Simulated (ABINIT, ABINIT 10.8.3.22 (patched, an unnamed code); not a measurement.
# A GW run on RbBr (Pm-3m) in ABINIT, with inputs changed

Aim: change inputs of a GW run on RbBr (Pm-3m) and see what moves.

Main program and level: ABINIT 10.8.3.22 (patched build); LDA and many-body steps on it, plane waves.

## 1. Set-up

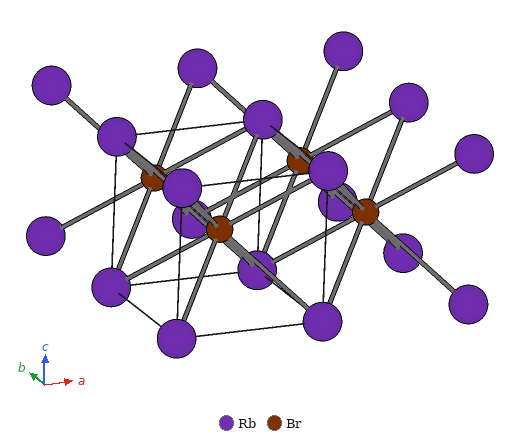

Start, viewed slightly off an axis; rubidium purple, bromine brown. 2×2×1 cells are drawn. Some periodic images of atoms are drawn too.

As a file:

```cif
data_structure
_symmetry_space_group_name_H-M 'Pm-3m'
_symmetry_Int_Tables_number 221
_cell_length_a 4.1261
_cell_length_b 4.1261
_cell_length_c 4.1261
_cell_angle_alpha 90.000
_cell_angle_beta 90.000
_cell_angle_gamma 90.000
_cell_volume 70.24
loop_
_atom_site_label
_atom_site_type_symbol
_atom_site_symmetry_multiplicity
_atom_site_Wyckoff_symbol
_atom_site_fract_x
_atom_site_fract_y
_atom_site_fract_z
_atom_site_occupancy
Rb1 Rb 1 a 0.00000 0.00000 0.00000 1
Br1 Br 1 b 0.50000 0.50000 0.50000 1
```

The cell and positions are those that the Materials Project relaxed with its own functionals (PBE, PBE+U or r2SCAN), kept fixed. This is not the form that RbBr usually takes at ambient conditions.

## 2. Screening, 4×4×4 mesh, 54 bands, screening to 114.3 eV

This step: ABINIT 10.8.3.22 (patched build); RPA screening on LDA, plane waves, norm-conserving pseudopotentials.

The RPA dielectric matrix is built and inverted for each q.

Input file run.abi:

```
acell 3*1.0 Angstrom
rprim 
  4.126077300000 0.000000000000 0.000000000000
  0.000000000000 4.126077300000 0.000000000000
  0.000000000000 0.000000000000 4.126077300000
ntypat 2
znucl 37 35
natom 2
typat 1 2
xred 
  0.000000000000 0.000000000000 0.000000000000
  0.500000000000 0.500000000000 0.500000000000
pp_dirpath "pseudos"
pseudos "Rb.upf, Br.upf"
ecut 18
ngkpt 4 4 4
nshiftk 1
shiftk 0 0 0
kptopt 1
chksymbreak 0
istwfk *1
occopt 1
irdwfk 1
optdriver 3
nband 54
ecuteps 4.2
inclvkb 2
awtr 1
symchi 1
indata_prefix "in"
outdata_prefix "out"
tmpdata_prefix "tmp"
```

Started as:

```console
> abinit run.abi > log
```

The log of the run:

```text
.Version 10.8.3.22 of ABINIT. v10.8.2 released Aug 2026.

 Symmetries : space group Pm -3 m (#221); Bravais cP (primitive cubic)
[... echo of the input left out ...]
== DATASET  1 ==================================================================
-   mpi_nproc: 1, omp_nthreads: -1 (-1 if OMP is not activated)

--- !DatasetInfo
iteration_state: {dtset: 1, }
dimensions: {natom: 2, nkpt: 10, mband: 54, nsppol: 1, nspinor: 1, nspden: 1, mpw: 1750, }
cutoff_energies: {ecut:  18.0, pawecutdg:  -1.0, }
electrons: {nelect:   1.60000000E+01, charge:   0.00000000E+00, occopt:   1.00000000E+00, tsmear:   1.00000000E-02, }

 SCREENING: Calculation of the susceptibility and dielectric matrices

 Based on a program developped by R.W. Godby, V. Olevano, G. Onida, and L. Reining.
 Incorporated in ABINIT by V. Olevano, G.-M. Rignanese, and M. Torrent.
.Using double precision arithmetic ; gwpc =  8

[... cell and pseudopotentials left out ...]
--------------------------------------------------------------------------------

 ==== K-mesh for the wavefunctions ====
 Number of points in the irreducible wedge :    10
[... list of points left out ...]
 Together with 48 symmetry operations and time-reversal symmetry
 yields    64 points in the full Brillouin Zone.

 ==== Q-mesh for the screening function ====
 Number of points in the irreducible wedge :    10
[... list of points left out ...]
 Together with 48 symmetry operations and time-reversal symmetry
 yields    64 points in the full Brillouin Zone.

 setmesh: FFT mesh size selected  =    24x   24x   24
          total number of points  =        13824

 vcoul_init : cutoff-mode = AUXILIARY_FUNCTION
 q-points for optical limit:   1
     1)      0.000010    0.000020    0.000030

- screening: taking advantage of time-reversal symmetry
- Maximum band index for partially occupied states nbvw = 8
- Remaining bands to be divided among processors   nbcw = 46
- Number of bands treated by each node ~46

 Number of electrons calculated from density =   16.0000; Expected =   16.0000
 average of density, n =  0.033753
 r_s =    1.9196
 omega_plasma =   17.7219 [eV]

 calculating chi0 at frequencies [eV] :
  1    0.000000E+00    0.000000E+00
  2    0.000000E+00    1.772194E+01

--------------------------------------------------------------------------------
  q-point number  1        q = ( 0.000000, 0.000000, 0.000000) [r.l.u.]
--------------------------------------------------------------------------------
[... chi0 elements left out ...]
 For q-point:  0.000010 0.000020 0.000030
  dielectric constant =   2.8544
  dielectric constant without local fields =   3.3887

  Average fulfillment of the sum rule on Im[epsilon] for q-point    1 :     68.51  [%]
[... wings left out ...]
  q-point number  2        q = ( 0.250000, 0.000000, 0.000000) [r.l.u.]
--------------------------------------------------------------------------------
[... chi0 elements left out ...]
  Average fulfillment of the sum rule on Im[epsilon] for q-point    2 :     86.91  [%]

 [... 8 further q-points ...]
```

It took 24 s on 1 MPI rank of Arm Neoverse V2, shared host; peak memory 0.19 GiB.

This step gave:

* ε∞ with local fields, on this mesh, along the program's q direction: 2.854
* the same without local fields: 3.389
* plasma frequency: 17.72 eV
* plane waves in the screening matrix: 179

Local fields lower ε∞ by 16 %. On a Γ-centred mesh this coarse the value itself is usually too large, while a short band sum pulls it down.

## 3. Base

The self-energy is evaluated for the states that the input lists, and the levels follow from it, in one-shot runs by the linearised quasiparticle equation.

This step: G0W0 on LDA, plane waves, norm-conserving pseudopotentials.

run.abi: that of step 2 with these lines changed.

```diff
@@ -23,8 +23,17 @@
 irdwfk 1
-optdriver 3
+optdriver 4
 nband 54
+gwcalctyp 0
+ecutsigx 18
+symsigma 1
+nkptgw 2
+kptgw 
+  0.5000000000 0.5000000000 0.0000000000
+  0.0000000000 0.0000000000 0.0000000000
+bdgw 
+  6 10
+  6 11
 ecuteps 4.2
-inclvkb 2
-awtr 1
-symchi 1
+irdscr 1
+ppmodel 1
 indata_prefix "in"
```

Started as:

```console
> abinit run.abi > log
```

The log of the run:

```text
.Version 10.8.3.22 of ABINIT. v10.8.2 released Aug 2026.

 Symmetries : space group Pm -3 m (#221); Bravais cP (primitive cubic)
[... echo of the input left out ...]
== DATASET  1 ==================================================================
-   mpi_nproc: 1, omp_nthreads: -1 (-1 if OMP is not activated)

--- !DatasetInfo
iteration_state: {dtset: 1, }
dimensions: {natom: 2, nkpt: 10, mband: 54, nsppol: 1, nspinor: 1, nspden: 1, mpw: 1750, }
cutoff_energies: {ecut:  18.0, pawecutdg:  -1.0, }
electrons: {nelect:   1.60000000E+01, charge:   0.00000000E+00, occopt:   1.00000000E+00, tsmear:   1.00000000E-02, }

 SIGMA: Calculation of the GW corrections

 Based on a program developped by R.W. Godby, V. Olevano, G. Onida, and L. Reining.
 Incorporated in ABINIT by V. Olevano, G.-M. Rignanese, and M. Torrent.
.Using double precision arithmetic ; gwpc =  8

[... cell and pseudopotentials left out ...]
--------------------------------------------------------------------------------

 ==== K-mesh for the wavefunctions ====
 Number of points in the irreducible wedge :    10
[... list of points left out ...]
 Together with 48 symmetry operations and time-reversal symmetry
 yields    64 points in the full Brillouin Zone.

 ==== Q-mesh for screening function ====
 Number of points in the irreducible wedge :    10
[... list of points left out ...]
 Together with 48 symmetry operations and time-reversal symmetry
 yields    64 points in the full Brillouin Zone.

 vcoul_init : cutoff-mode = AUXILIARY_FUNCTION
 q-points for optical limit:   1
     1)      0.000010    0.000020    0.000030
 setmesh: FFT mesh size selected  =    30x   30x   30
          total number of points  =        27000

 Number of electrons calculated from density =   16.0000; Expected =   16.0000
 average of density, n =  0.033753
 r_s =    1.9196
 omega_plasma =   17.7219 [eV]

 === KS Band Gaps ===
  >>>> For spin  1
   Minimum direct gap =   3.8318 [eV], located at k-point      :   0.0000  0.0000  0.0000
   Fundamental gap    =   3.6730 [eV], Top of valence bands at :   0.5000  0.5000  0.0000
                                       Bottom of conduction at :   0.0000  0.0000  0.0000
 SIGMA fundamental parameters:
 PLASMON POLE MODEL  1
 number of plane-waves for SigmaX                 1743
 number of plane-waves for SigmaC and W            179
 number of plane-waves for wavefunctions          1743
 number of bands                                    54
 number of independent spin polarizations            1
 number of spinorial components                      1
 number of k-points in IBZ                          10
 number of q-points in IBZ                          10
 number of symmetry operations                      48
 number of k-points in BZ                           64
 number of q-points in BZ                           64
 number of frequencies for dSigma/dE                 9
 frequency step for dSigma/dE [eV]                0.25
 number of omega for Sigma on real axis              0
 max omega for Sigma on real axis  [eV]           0.00
 zcut for avoiding poles [eV]                     0.10

 EPSILON^-1 parameters (SCR file):
 dimension of the eps^-1 matrix on file            179
 dimension of the eps^-1 matrix used               179
 number of plane-waves for wavefunctions          1743
 number of bands                                    54
 number of q-points in IBZ                          10
 number of frequencies                               2
 number of real frequencies                          1
 number of imag frequencies                          1

 matrix elements of self-energy operator (all in [eV])

 Perturbative Calculation

--- !SelfEnergy_ee
iteration_state: {dtset: 1, }
kpoint     : [   0.500,    0.500,    0.000, ]
spin       : 1
KS_gap     :    4.993
QP_gap     :    7.559
Delta_QP_KS:    2.566
data: !SigmaeeData |
     Band     E0 <VxcDFT>   SigX SigC(E0)      Z dSigC/dE  Sig(E)    E-E0       E
        6  -1.140 -12.018 -16.113   2.385   0.804  -0.244 -13.393  -1.375  -2.515
        7  -1.140 -12.018 -16.113   2.385   0.804  -0.244 -13.393  -1.375  -2.515
        8  -0.062 -12.756 -16.559   2.273   0.808  -0.238 -13.992  -1.236  -1.298
        9   4.931  -7.756  -3.282  -2.923   0.857  -0.166  -6.426   1.330   6.262
       10   5.895  -8.394  -3.752  -2.903   0.855  -0.170  -6.907   1.486   7.381

--- !SelfEnergy_ee
iteration_state: {dtset: 1, }
kpoint     : [   0.000,    0.000,    0.000, ]
spin       : 1
KS_gap     :    3.832
QP_gap     :    6.298
Delta_QP_KS:    2.466
data: !SigmaeeData |
     Band     E0 <VxcDFT>   SigX SigC(E0)      Z dSigC/dE  Sig(E)    E-E0       E
        6  -0.221 -12.661 -16.491   2.278   0.808  -0.238 -13.915  -1.253  -1.474
        7  -0.221 -12.661 -16.491   2.278   0.808  -0.238 -13.915  -1.253  -1.474
        8  -0.221 -12.661 -16.491   2.278   0.808  -0.238 -13.915  -1.253  -1.474
        9   3.611  -7.954  -3.630  -2.909   0.857  -0.167  -6.742   1.213   4.824
       10   5.256  -7.801  -3.306  -2.870   0.857  -0.167  -6.408   1.392   6.649
       11   5.256  -7.801  -3.306  -2.870   0.857  -0.167  -6.408   1.392   6.649

== END DATASET(S) ==============================================================
================================================================================

 -outvars: echo values of variables after computation  --------
           etotal      0.0000000000E+00
            nband          54
             nkpt          10
          spgroup         221
 [... the other variables as echoed above ...]

 Calculation completed.
```

Run time: 12 s. Hardware: 1 MPI rank; peak memory 0.21 GiB.

This step gave:

```yaml
g0w0_gap_on_the_points_computed: 6.122 eV
starting_gap_on_the_mesh: 3.673 eV
k_of_the_valence_top: 0.5, 0.5, 0
k_of_the_conduction_bottom: 0, 0, 0
z_at_the_valence_top: 0.808
z_at_the_conduction_bottom: 0.857
least_direct_g0w0_gap_on_the_computed_points: 6.298 eV
```

The gap on the mesh goes from 3.67 eV to 6.12 eV, a correction of +2.45 eV.

## 4. Unknown plasmon-pole model

run.abi: that of step 3 with these lines changed.

```diff
@@ -37,3 +37,3 @@
 irdscr 1
-ppmodel 1
+ppmodel 7
 indata_prefix "in"
```

Started as:

```console
> abinit run.abi > log
```

The log of the run:

```text
.Version 10.8.3.22 of ABINIT. v10.8.2 released Aug 2026.

 Symmetries : space group Pm -3 m (#221); Bravais cP (primitive cubic)
================================================================================
 Values of the parameters that define the memory need of the present run
     intxc =       0    ionmov =       0      iscf =       7    lmnmax =       6
     lnmax =       6     mgfft =      30  mpssoang =       3    mqgrid =    3001
     natom =       2  nloc_mem =       1    nspden =       1   nspinor =       1
    nsppol =       1      nsym =      48    n1xccc =    2501    ntypat =       2
    occopt =       1   xclevel =       1
-    mband =          54        mffmem =           1         mkmem =          10
       mpw =        1750          nfft =       27000          nkpt =          10
================================================================================
  Rough estimation (10% accuracy) of disk space for files :
================================================================================

--------------------------------------------------------------------------------
------------- Echo of variables that govern the present computation ------------
--------------------------------------------------------------------------------
 -outvars: echo values of preprocessed input variables --------
            acell      1.8897261259E+00  1.8897261259E+00  1.8897261259E+00 Bohr

             bdgw           6      10       6      11
      chksymbreak           0
             ecut      1.80000000E+01 Hartree
          ecuteps      4.20000000E+00 Hartree
         ecutsigx      1.80000000E+01 Hartree
          ecutwfn      1.80000000E+01 Hartree
-          fftalg         112
           irdscr           1
           irdwfk           1

[...]
--- l  ekb(1:nproj) -->
[...]
pspatm: atomic psp has been read  and splines computed

- Br Generated using ONCVPSP code by D. R. Hamann
- 35.00000   7.00000  180309                  znucl, zion, pspdat
12 -1012 2 -1 1084                            pspcod,pspxc,lmax,lloc,mmax
     nproj     2     2     2
  pspatm : epsatm=   10.24179696
         --- l  ekb(1:nproj) -->
[...]
1    5.485988    0.898697
             2    2.423121    0.400160
 pspatm: atomic psp has been read  and splines computed

   7.14764028E+02                                ecore*ucvol(ha*bohr**3)
--------------------------------------------------------------------------------

 ==== K-mesh for the wavefunctions ====
 Number of points in the irreducible wedge :    10
 Reduced coordinates and weights :

     1)     0.00000000E+00  0.00000000E+00  0.00000000E+00       0.01563
     2)     2.50000000E-01  0.00000000E+00  0.00000000E+00       0.09375
     3)     5.00000000E-01  0.00000000E+00  0.00000000E+00       0.04688
[...]
Together with 48 symmetry operations and time-reversal symmetry
 yields    64 points in the full Brillouin Zone.

 ==== Q-mesh for screening function ====
 Number of points in the irreducible wedge :    10
 Reduced coordinates and weights :

[...]
9)     5.00000000E-01  5.00000000E-01  2.50000000E-01       0.09375
    10)     5.00000000E-01  5.00000000E-01  5.00000000E-01       0.01563

 Together with 48 symmetry operations and time-reversal symmetry
 yields    64 points in the full Brillouin Zone.

 vcoul_init : cutoff-mode = AUXILIARY_FUNCTION
 q-points for optical limit:   1
     1)      0.000010    0.000020    0.000030
 setmesh: FFT mesh size selected  =    30x   30x   30
          total number of points  =        27000

 Number of electrons calculated from density =   16.0000; Expected =   16.0000
 average of density, n =  0.033753
 r_s =    1.9196
 omega_plasma =   17.7219 [eV]

--- !BUG
message: |
    Wrong ppm%model: 7

  Action: contact ABINIT group (please attach the output of `abinit -b`)

--- from the log ---
Wrong ppm%model: 7
```

It took 1.5 s on 1 MPI rank; peak memory 0.12 GiB.

The run stopped with an error after 1.5 s.

The program's words: Wrong ppm%model: 7

The fault put into this input: unknown plasmon-pole model.

## 5. Side by side

Times are wall times on 1 MPI rank of Arm Neoverse V2, shared host, good to a factor of about two. A run's time includes the screening step that it read.

| run | mesh | bands | screening cutoff (eV) | DFT gap (eV) | gap on the mesh (eV) | direct (eV) | ε∞ used | time |
| --- | --- | --- | --- | --- | --- | --- | --- | --- |
| base | 4×4×4 | 54 | 114.3 | 3.673 | 6.122 | 6.298 | 2.85 | 36 s |

## 6. Summary of results

```
base         : 6.122 eV
known limits : not at the basis limit; no spin-orbit coupling; coarse k mesh
```

**Reading.** Bands and cutoff are finite, so the gap is not at the basis limit. The miss can reach some tenths of an eV and take either sign; the mesh is an error of its own. In the G0W0 run levels were corrected at 2 k points alone, so a gap called «on the mesh» is the least over those, and an edge elsewhere would be missed. The 4×4×4 mesh is coarse for this cell, which bears on the long-range parts of exchange and screening. The many-body steps are scalar-relativistic: spin-orbit coupling is not in them.

[Paths, hosts, dates, memory and timing lines, banners, echoed tables and standing remarks are left out of the program output.]

[Logs are printed without paths, hosts, clocks, repeated set-up lines and the standing remarks that a program may print on its own settings, such as how far it seeks lower states.]

[Runs of the session that timed out or met a known fault of the program may be left out.]

[Hosts, paths, dates, database ids (printed as entryN), source tags and the programs' standing remarks are cut or masked in the printed files.]

[G0W0 gaps are taken among the corrected bands and points alone; a level outside them can change the order at an edge.]

[Where the unnamed code stands beside ABINIT at settings called matched, ABINIT's density can come from a denser mesh and the files from another edition; pairs whose starting gaps differed by over 0.03 eV were left out, so agreement reads better than it is.]
